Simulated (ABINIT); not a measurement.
# The band structure of TiO₂

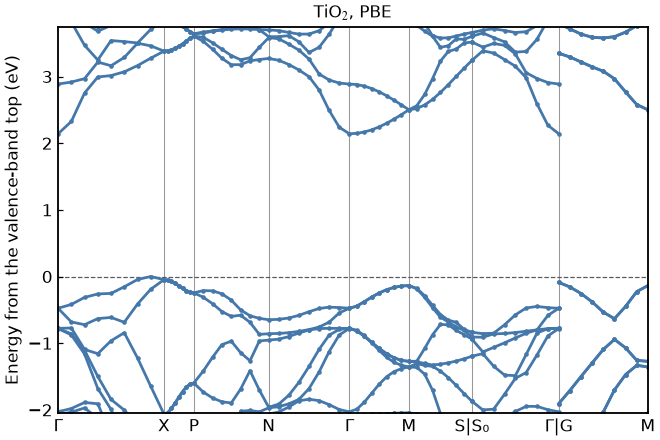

Anatase (TiO₂) (space group I4₁/amd, No. 141), with a = 3.784 Å and c = 9.515 Å. The bands below were computed with PBE in ABINIT (a plane-wave cutoff of 1034 eV). Dots are the computed points. Zero is the top of the valence band.

Along this path the valence-band top lies between X and Γ (about 13 % of the way from X) and the conduction-band bottom at Γ. That makes an indirect gap of 2.14 eV. Vertical transitions start at 2.49 eV, between Γ and M (about 50 % of the way from Γ). PBE as a rule gives too small a gap, so the measured one is probably larger.

Wall times in the study that this comes from, which may hold more runs than are used here (ABINIT, PBE, TiO2, 6 atoms, cutoff 38 Ha), all on 8 MPI ranks of Arm Neoverse N1, shared host:

| run | k-mesh | wall time |
| --- | --- | --- |
| SCF | 8×8×8 | 3.4 min |
| bands | – | 2.8 min |

Each time is that of one step. Some steps read the files of earlier runs, which need not all be listed here.
